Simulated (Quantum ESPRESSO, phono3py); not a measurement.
# SrCl2 (Fm-3m): thermal conductivity from displaced supercells, part 9 of 11

How well does the lattice of SrCl2 conduct heat, and how do the transport settings change the answer?

Measurements to reproduce:
- thermal conductivity 2.3 W/m/K near room temperature (given in “Predicting the lattice thermal conductivity of solids by solving the Boltzmann transport equation: AFLOW - AAPL an automated, accurate and efficient framework”, 2017, arXiv:1611.05481)

Quantum ESPRESSO 7.5 and phono3py 4.10.0; DFT PBE, scalar-relativistic, plane waves, GBRV ultrasoft pseudopotentials (the session's first sound run).

So far, κ at 300 K (W/m/K): step 11 (relaxation-time solution, third order supercell 2×2×2, pair …) 2.02; step 19 (q-mesh of the transport sums 29×29×29) 2.08; step 21 (boundary mean free path 1 micrometre) 1.97; step 22 (boundary mean free path 100 micrometre) 2.01; step 23 (solver LBTE) 2.05.

## Step 24: Adding coherences, third order supercell 2×2×2, pair cutoff 3.67 Å

Level of this step: DFT PBE, scalar-relativistic, plane waves, GBRV ultrasoft pseudopotentials; phono3py on Quantum ESPRESSO's forces (phono3py).

Close branches can carry heat by tunnelling between them, which the particle picture leaves out.

File phono3py.yaml:

```yaml
phono3py:
  version: "4.10.0"
  frequency_unit_conversion_factor: 15.633302
  symmetry_tolerance: 1.00000e-05

physical_unit:
  atomic_mass: "AMU"
  length: "angstrom"
  force: "eV/angstrom"

space_group:
  type: "Fm-3m"
  number: 225
  Hall_symbol: "-F 4 2 3"

primitive_matrix:
- [  1.000000000000000,  0.000000000000000,  0.000000000000000 ]
- [  0.000000000000000,  1.000000000000000,  0.000000000000000 ]
- [  0.000000000000000,  0.000000000000000,  1.000000000000000 ]

supercell_matrix:
- [   2,   0,   0 ]
- [   0,   2,   0 ]
- [   0,   0,   2 ]

# [primitive_cell block left out]
unit_cell:
  lattice:
  - [     0.000000000000000,     3.519622875000001,     3.519622875000001 ] # a
  - [     3.519622875000002,     0.000000000000000,     3.519622875000000 ] # b
  - [     3.519622875000002,     3.519622875000000,     0.000000000000000 ] # c
  points:
  - symbol: Sr # 1
    coordinates: [  0.000000000000000,  0.000000000000000,  0.000000000000000 ]
    mass: 87.620000
    reduced_to: 1
  - symbol: Cl # 2
    coordinates: [  0.250000000000000,  0.250000000000000,  0.250000000000000 ]
    mass: 35.453000
    reduced_to: 2
  - symbol: Cl # 3
    coordinates: [  0.750000000000000,  0.750000000000000,  0.750000000000000 ]
    mass: 35.453000
    reduced_to: 3

# [supercell block left out]
phonon_supercell_matrix:
- [   2,   0,   0 ]
- [   0,   2,   0 ]
- [   0,   0,   2 ]

# [phonon_primitive_cell block left out]
# [phonon_supercell block left out]
nac:
  born_effective_charge:
  - # 1 (Sr)
    - [  2.497200000000000,  0.000000000000000,  0.000000000000000 ]
    - [  0.000000000000000,  2.497200000000000,  0.000000000000000 ]
    - [  0.000000000000000,  0.000000000000000,  2.497200000000000 ]
  - # 2 (Cl)
    - [ -1.248600000000000,  0.000000000000000,  0.000000000000000 ]
    - [  0.000000000000000, -1.248600000000000,  0.000000000000000 ]
    - [  0.000000000000000,  0.000000000000000, -1.248600000000000 ]
  - # 3 (Cl)
    - [ -1.248600000000000,  0.000000000000000,  0.000000000000000 ]
    - [  0.000000000000000, -1.248600000000000,  0.000000000000000 ]
    - [  0.000000000000000,  0.000000000000000, -1.248600000000000 ]
  dielectric_constant:
    - [  2.879700000000000,  0.000000000000000,  0.000000000000000 ]
    - [  0.000000000000000,  2.879700000000000,  0.000000000000000 ]
    - [  0.000000000000000,  0.000000000000000,  2.879700000000000 ]
  unit_conversion_factor: 14.399652
```

Run with:

```console
$ phono3py phono3py.yaml --mesh 15 15 15 --br --isotope --tt smm19 --ts 100 150 200 300 400 500 600 800
```

The log of the run:

```text
[banner, memory and clock lines left out]
Rust backend (phonors) using rayon (8 threads).
Running in phono3py.load mode.
Spglib version 2.8.0
----------------------------- General settings -----------------------------
Run mode: conductivity-RTA
HDF5 data compression filter: gzip
Crystal structure was read from "phono3py.yaml".
Supercell (dim): [2 2 2]
Phonon supercell (dim-fc2): [2 2 2]
Primitive matrix:
  [1. 0. 0.]
  [0. 1. 0.]
  [0. 0. 1.]
Spacegroup: Fm-3m (225)
Use -v option to watch primitive cell, unit cell, and supercell structures.
NAC parameters were read from "phono3py.yaml".
fc3 was read from "fc3.hdf5".
fc2 was read from "fc2.hdf5".
----------------------------- Force constants ------------------------------
Max drift of fc3: 0.00002107 (zyx) 0.00002107 (zyx) 0.00002107 (zxy)
Max drift of fc2: 0.00000000 (yy) 0.00000000 (xx)
--------------------------- Calculation settings ---------------------------
Non-analytical term correction (NAC): True
NAC unit conversion factor:  14.39965
BZ integration: Tetrahedron-method
Temperature:  100.0  150.0  200.0  300.0  400.0 ... 800.0
Cutoff frequency: 0.01
Mesh sampling: [ 15 15 15 ]
Generating grid system ... [ 15 15 15 ]
fc3-r2q-transformation over three atoms: True
Optional transport type: SMM19
--------------------------- Phonon calculations ----------------------------
  PRB 50, 13035(R) (1994), PRB 55, 10355 (1997)
  G-cutoff distance: 0.94, Number of G-points: 307, Lambda: 0.17
Running harmonic phonon calculations...
-------------------- Lattice thermal conductivity (RTA) --------------------
Running heat capacity calculations...
Running velocity calculations...
Running isotope scattering calculations with tetrahedron method...
======================= Grid point 0 (1/120) =======================
q-point: ( 0.00  0.00  0.00)
Boundary mean free path (millimeter): 1000.000
Mass variance parameters: 6.10e-05 5.83e-04 5.83e-04
Number of triplets: 120
Frequency     group velocity (x, y, z)     |gv|
   0.000   (   0.000    0.000    0.000)    0.000
   0.000   (   0.000    0.000    0.000)    0.000
   0.000   (   0.000    0.000    0.000)    0.000
   3.775   (   0.000    0.000    0.000)    0.000
   3.775   (   0.000    0.000    0.000)    0.000
   3.775   (   0.000    0.000    0.000)    0.000
   5.127   (   0.000    0.000    0.000)    0.000
   5.127   (   0.000    0.000    0.000)    0.000
   5.127   (   0.000    0.000    0.000)    0.000
======================= Grid point 1 (2/120) =======================
q-point: ( 0.07  0.00  0.00)
Boundary mean free path (millimeter): 1000.000
Mass variance parameters: 6.10e-05 5.83e-04 5.83e-04
Number of triplets: 344
Frequency     group velocity (x, y, z)     |gv|
   0.438   ( -15.132   15.132   15.132)   26.210
   0.438   ( -15.132   15.132   15.132)   26.210
   0.625   ( -21.865   21.865   21.865)   37.871
   3.781   (  -0.464    0.464    0.464)    0.804
   3.781   (  -0.464    0.464    0.464)    0.804
   5.111   (   1.158   -1.158   -1.158)    2.005
   5.111   (   1.158   -1.158   -1.158)    2.005
[...]
[117 grid points left out]
======================= Grid point 802 (120/120) =======================
q-point: (-0.27  0.47  0.20)
Boundary mean free path (millimeter): 1000.000
Mass variance parameters: 6.10e-05 5.83e-04 5.83e-04
Number of triplets: 904
Frequency     group velocity (x, y, z)     |gv|
[...]
2.401   (   3.086    0.736   -0.000)    3.173
   2.516   (  -9.159   -6.044    0.000)   10.973
   3.232   (  -2.780   20.528   -0.000)   20.715
   3.401   (   1.976  -18.616    0.000)   18.720
   4.228   (   0.482   24.956   -0.000)   24.960
   4.472   (  -1.514  -24.385    0.000)   24.432
   5.617   (   2.533    7.708   -0.000)    8.114
   5.698   (   0.700   -7.443    0.000)    7.475
=================== End of collection of collisions ===================
----------- Thermal conductivity (W/m-k) with tetrahedron method -----------
#          T(K)        xx         yy         zz         yz         xz         xy
K_intra   100.0       6.062      6.062      6.062     -0.000      0.000      0.000
K_intra   150.0       4.012      4.012      4.012     -0.000      0.000      0.000
K_intra   200.0       3.013      3.013      3.013     -0.000      0.000      0.000
K_intra   300.0       2.015      2.015      2.015     -0.000      0.000      0.000
K_intra   400.0       1.514      1.514      1.514     -0.000      0.000      0.000
K_intra   500.0       1.213      1.213      1.213     -0.000      0.000      0.000
K_intra   600.0       1.012      1.012      1.012     -0.000      0.000      0.000
K_intra   800.0       0.759      0.759      0.759     -0.000      0.000      0.000

K_inter   100.0       0.163      0.163      0.163     -0.000      0.000      0.000
K_inter   150.0       0.176      0.176      0.176     -0.000      0.000      0.000
K_inter   200.0       0.186      0.186      0.186     -0.000      0.000      0.000
K_inter   300.0       0.198      0.198      0.198     -0.000      0.000      0.000
K_inter   400.0       0.204      0.204      0.204     -0.000      0.000      0.000
K_inter   500.0       0.208      0.208      0.208     -0.000      0.000      0.000
K_inter   600.0       0.209      0.209      0.209     -0.000      0.000      0.000
K_inter   800.0       0.209      0.209      0.209     -0.000      0.000      0.000

K_TOT     100.0       6.226      6.226      6.226     -0.000      0.000      0.000
K_TOT     150.0       4.188      4.188      4.188     -0.000      0.000      0.000
K_TOT     200.0       3.199      3.199      3.199     -0.000      0.000      0.000
K_TOT     300.0       2.213      2.213      2.213     -0.000      0.000      0.000
K_TOT     400.0       1.719      1.719      1.719     -0.000      0.000      0.000
K_TOT     500.0       1.420      1.420      1.420     -0.000      0.000      0.000
K_TOT     600.0       1.221      1.221      1.221     -0.000      0.000      0.000
K_TOT     800.0       0.969      0.969      0.969     -0.000      0.000      0.000

Thermal conductivity related properties were written into
"kappa-m151515.hdf5".
Summary of calculation was written in "phono3py.yaml".
```

Wall time 5 s (8 threads of Arm Neoverse V2, shared host); 33 s of CPU time.

Numbers from this step:

| Quantity | Value |
| --- | --- |
| κ at 300 K | 2.213 W/m/K |
| κ xx, yy, zz at 300 K | 2.213, 2.213, 2.213 W/m/K |

W/m/K. Kappa, by row:

```tsv
T (K)	xx	yy	zz	yz	xz	xy	intra mean	inter mean
100	6.226	6.226	6.226	0	0	0	6.062	0.1633
150	4.188	4.188	4.188	0	0	0	4.012	0.176
200	3.199	3.199	3.199	0	0	0	3.013	0.186
300	2.213	2.213	2.213	0	0	0	2.015	0.1981
400	1.719	1.719	1.719	0	0	0	1.514	0.2044
500	1.42	1.42	1.42	0	0	0	1.213	0.2076
600	1.221	1.221	1.221	0	0	0	1.012	0.2091
800	0.9686	0.9686	0.9686	0	0	0	0.7594	0.2091
```

κ at 300 K goes from 2.02 in the base run to 2.21 W/(m K).

## Step 25: Gaussian smearing, third order supercell 2×2×2, pair cutoff 3.67 Å

A Gaussian replaces the tetrahedron method for energy conservation; its width must match the mesh.

phono3py.yaml is that of step 24.

Run with:

```console
$ phono3py phono3py.yaml --mesh 15 15 15 --br --isotope --sigma 0.01 --ts 100 300 600
```

The log of the run:

```text
[banner, memory and clock lines left out]
Rust backend (phonors) using rayon (8 threads).
Running in phono3py.load mode.
Spglib version 2.8.0
----------------------------- General settings -----------------------------
Run mode: conductivity-RTA
HDF5 data compression filter: gzip
Crystal structure was read from "phono3py.yaml".
Supercell (dim): [2 2 2]
Phonon supercell (dim-fc2): [2 2 2]
Primitive matrix:
  [1. 0. 0.]
  [0. 1. 0.]
  [0. 0. 1.]
Spacegroup: Fm-3m (225)
Use -v option to watch primitive cell, unit cell, and supercell structures.
NAC parameters were read from "phono3py.yaml".
fc3 was read from "fc3.hdf5".
fc2 was read from "fc2.hdf5".
----------------------------- Force constants ------------------------------
Max drift of fc3: 0.00002107 (zyx) 0.00002107 (zyx) 0.00002107 (zxy)
Max drift of fc2: 0.00000000 (yy) 0.00000000 (xx)
--------------------------- Calculation settings ---------------------------
Non-analytical term correction (NAC): True
NAC unit conversion factor:  14.39965
BZ integration: Smearing=0.01
Temperature:  100.0  300.0  600.0
Cutoff frequency: 0.01
Mesh sampling: [ 15 15 15 ]
Generating grid system ... [ 15 15 15 ]
fc3-r2q-transformation over three atoms: True
--------------------------- Phonon calculations ----------------------------
  PRB 50, 13035(R) (1994), PRB 55, 10355 (1997)
  G-cutoff distance: 0.94, Number of G-points: 307, Lambda: 0.17
Running harmonic phonon calculations...
-------------------- Lattice thermal conductivity (RTA) --------------------
Running heat capacity calculations...
Running velocity calculations...
Running isotope scattering calculations sigma=0.01...
======================= Grid point 0 (1/120) =======================
q-point: ( 0.00  0.00  0.00)
Boundary mean free path (millimeter): 1000.000
Mass variance parameters: 6.10e-05 5.83e-04 5.83e-04
Number of triplets: 120
Frequency     group velocity (x, y, z)     |gv|
   0.000   (   0.000    0.000    0.000)    0.000
   0.000   (   0.000    0.000    0.000)    0.000
   0.000   (   0.000    0.000    0.000)    0.000
   3.775   (   0.000    0.000    0.000)    0.000
   3.775   (   0.000    0.000    0.000)    0.000
   3.775   (   0.000    0.000    0.000)    0.000
   5.127   (   0.000    0.000    0.000)    0.000
   5.127   (   0.000    0.000    0.000)    0.000
   5.127   (   0.000    0.000    0.000)    0.000
======================= Grid point 1 (2/120) =======================
q-point: ( 0.07  0.00  0.00)
Boundary mean free path (millimeter): 1000.000
Mass variance parameters: 6.10e-05 5.83e-04 5.83e-04
Number of triplets: 344
Frequency     group velocity (x, y, z)     |gv|
   0.438   ( -15.132   15.132   15.132)   26.210
   0.438   ( -15.132   15.132   15.132)   26.210
   0.625   ( -21.865   21.865   21.865)   37.871
   3.781   (  -0.464    0.464    0.464)    0.804
   3.781   (  -0.464    0.464    0.464)    0.804
   5.111   (   1.158   -1.158   -1.158)    2.005
   5.111   (   1.158   -1.158   -1.158)    2.005
[...]
[117 grid points left out]
======================= Grid point 802 (120/120) =======================
q-point: (-0.27  0.47  0.20)
Boundary mean free path (millimeter): 1000.000
Mass variance parameters: 6.10e-05 5.83e-04 5.83e-04
Number of triplets: 904
Frequency     group velocity (x, y, z)     |gv|
[...]
2.401   (   3.086    0.736   -0.000)    3.173
   2.516   (  -9.159   -6.044    0.000)   10.973
   3.232   (  -2.780   20.528   -0.000)   20.715
   3.401   (   1.976  -18.616    0.000)   18.720
   4.228   (   0.482   24.956   -0.000)   24.960
   4.472   (  -1.514  -24.385    0.000)   24.432
   5.617   (   2.533    7.708   -0.000)    8.114
   5.698   (   0.700   -7.443    0.000)    7.475
=================== End of collection of collisions ===================
----------- Thermal conductivity (W/m-k) for sigma=0.01 -----------
#  T(K)        xx         yy         zz         yz         xz         xy
  100.0       6.162      6.162      6.162     -0.000      0.000      0.000
  300.0       2.050      2.050      2.050     -0.000      0.000      0.000
  600.0       1.030      1.030      1.030     -0.000      0.000      0.000

Thermal conductivity related properties and sigma 0.01
were written into "kappa-m151515-s0.01.hdf5".
Summary of calculation was written in "phono3py.yaml".
```

It took 3.4 s on 8 threads.

Numbers from this step:

```
κ at 300 K            : 2.05 W/m/K
κ xx, yy, zz at 300 K : 2.05, 2.05, 2.05 W/m/K
```

W/m/K. Kappa, by row:

```tsv
T (K)	xx	yy	zz	yz	xz	xy
100	6.162	6.162	6.162	0	0	0
300	2.05	2.05	2.05	0	0	0
600	1.03	1.03	1.03	0	0	0
```

With a width of 0.01 THz κ at 300 K is 2.05 W/(m K), +1.7 % from the tetrahedron value.

## Step 26: Gaussian smearing, third order supercell 2×2×2, pair cutoff 3.67 Å (run 2)

A Gaussian replaces the tetrahedron method for energy conservation; its width must match the mesh.

phono3py.yaml is that of step 25.

Run with:

```console
$ phono3py phono3py.yaml --mesh 15 15 15 --br --isotope --sigma 0.4 --ts 100 300 600
```

The log of the run:

```text
[banner, memory and clock lines left out]
Rust backend (phonors) using rayon (8 threads).
Running in phono3py.load mode.
Spglib version 2.8.0
----------------------------- General settings -----------------------------
Run mode: conductivity-RTA
HDF5 data compression filter: gzip
Crystal structure was read from "phono3py.yaml".
Supercell (dim): [2 2 2]
Phonon supercell (dim-fc2): [2 2 2]
Primitive matrix:
  [1. 0. 0.]
  [0. 1. 0.]
  [0. 0. 1.]
Spacegroup: Fm-3m (225)
Use -v option to watch primitive cell, unit cell, and supercell structures.
[...]
5.617   (   2.533    7.708   -0.000)    8.114
   5.698   (   0.700   -7.443    0.000)    7.475
=================== End of collection of collisions ===================
----------- Thermal conductivity (W/m-k) for sigma=0.4 -----------
#  T(K)        xx         yy         zz         yz         xz         xy
  100.0       5.790      5.790      5.790     -0.000      0.000      0.000
  300.0       1.914      1.914      1.914     -0.000      0.000      0.000
  600.0       0.960      0.960      0.960     -0.000      0.000      0.000

Thermal conductivity related properties and sigma 0.4
were written into "kappa-m151515-s0.4.hdf5".
Summary of calculation was written in "phono3py.yaml".
```

Run time: 3.2 s. Hardware: 8 threads; 20 s of CPU time.

This step gave:

- κ at 300 K: 1.914 W/m/K
- κ xx, yy, zz at 300 K: 1.914, 1.914, 1.914 W/m/K

With a width of 0.4 THz κ at 300 K is 1.91 W/(m K), -5.0 % from the tetrahedron value; a width this large blurs energy conservation.

Between step 25 and this run (sigma 0.4 THz) the value for the κ at 300 K moves from 2.05 W/m/K to 1.91 W/m/K (-7 %).

## Step 27: Two-phonon phase space, third order supercell 2×2×2, pair cutoff 3.67 Å

The two-phonon density of states counts the channels open to a mode, without matrix elements.

phono3py.yaml is that of step 26.

Run with:

```console
$ phono3py phono3py.yaml --mesh 17 17 17 --jdos --gp 0 --num-freq-points 80
```

The log of the run:

```text
[banner, memory and clock lines left out]
Rust backend (phonors) using rayon (8 threads).
Running in phono3py.load mode.
Spglib version 2.8.0
----------------------------- General settings -----------------------------
Run mode: jdos
HDF5 data compression filter: gzip
Crystal structure was read from "phono3py.yaml".
Supercell (dim): [2 2 2]
Phonon supercell (dim-fc2): [2 2 2]
Primitive matrix:
  [1. 0. 0.]
  [0. 1. 0.]
  [0. 0. 1.]
Spacegroup: Fm-3m (225)
Use -v option to watch primitive cell, unit cell, and supercell structures.
NAC parameters were read from "phono3py.yaml".
fc3 was read from "fc3.hdf5".
fc2 was read from "fc2.hdf5".
----------------------------- Force constants ------------------------------
Max drift of fc3: 0.00002107 (zyx) 0.00002107 (zyx) 0.00002107 (zxy)
Max drift of fc2: 0.00000000 (yy) 0.00000000 (xx)
--------------------------- Calculation settings ---------------------------
Non-analytical term correction (NAC): True
NAC unit conversion factor:  14.39965
BZ integration: Tetrahedron-method
Cutoff frequency: 0.01
Number of frequency sampling points: 80
Mesh sampling: [ 17 17 17 ]
Generating grid system ... [ 17 17 17 ]
  PRB 50, 13035(R) (1994), PRB 55, 10355 (1997)
  G-cutoff distance: 0.94, Number of G-points: 307, Lambda: 0.17
--------------------------------- Joint DOS ---------------------------------
Running harmonic phonon calculations...
======================= Grid point 0 (1/1) =======================
q-point: ( 0.00  0.00  0.00)
Number of triplets: 165
Frequency
   0.000
   0.000
   0.000
   3.775
   3.775
   3.775
   5.127
   5.127
   5.127
Tetrahedron method is used.
Calculations at 80 frequency points are divided into 8 batches.
1/8: [ 1  2  3  4  5  6  7  8  9 10]
2/8: [11 12 13 14 15 16 17 18 19 20]
3/8: [21 22 23 24 25 26 27 28 29 30]
4/8: [31 32 33 34 35 36 37 38 39 40]
5/8: [41 42 43 44 45 46 47 48 49 50]
6/8: [51 52 53 54 55 56 57 58 59 60]
7/8: [61 62 63 64 65 66 67 68 69 70]
8/8: [71 72 73 74 75 76 77 78 79 80]
JDOS is written into "jdos-m171717-g0.dat".
```

It took 0.52 s on 8 threads.

The joint density of states at Gamma has structure finer than the step of the table below, so its rows give means over 0.5 THz, whole bins alone (the curve runs from 0 to 13.1 THz). Peaks (THz: height): absorption class 0.17: 28.4, 0.99: 28.3, 3.14: 14.8; decay class 7.76: 16.5, 8.75: 20.6.

Table of joint density of states at Gamma by frequency; means over each step:

```tsv
frequency (THz)	absorption class (1/THz)	decay class (1/THz)
0.5	24.0	0.0115
1.0	26.3	0.0600
1.5	22.0	0.147
2.0	18.7	0.282
2.5	15.0	0.483
3.0	12.2	0.784
3.5	8.66	1.30
4.0	3.52	2.50
4.5	1.37	5.06
5.0	0.543	8.73
5.5	0.250	11.0
6.0	0.0673	12.1
6.5	7.5e-4	13.2
7.0	0	14.3
7.5	0	16.2
8.0	0	14.9
8.5	0	14.3
9.0	0	16.1
9.5	0	8.72
10.0	0	8.09
10.5	0	5.47
11.0	0	4.43
11.5	0	2.71
12.0	0	0.496
12.5	0	0.199
```

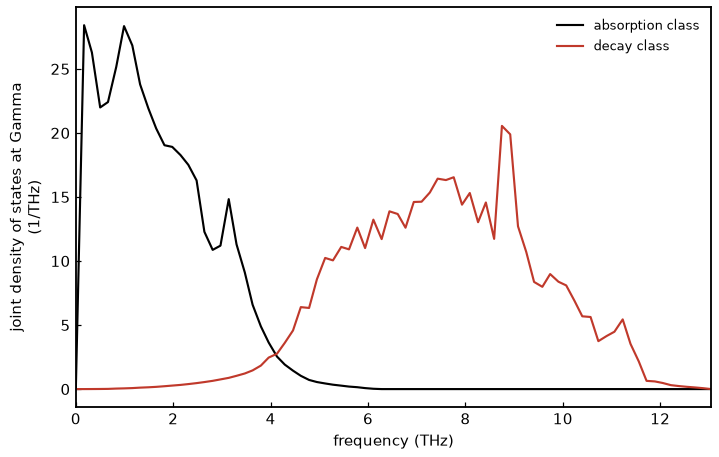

Joint density of states at Gamma, plotted against frequency.

[end of part 9 of 11]

[Logs are printed without paths, hosts, clocks, repeated set-up lines and the standing remarks that a program may print on its own settings, such as how far it seeks lower states.]

[Hosts, paths, dates, database ids (printed as entryN), source tags and the programs' standing remarks are cut or masked in the printed files.]

[A step with changed settings may run another functional than the one named; its input shows which.]

[Of the runs on displaced cells, only some may be shown.]
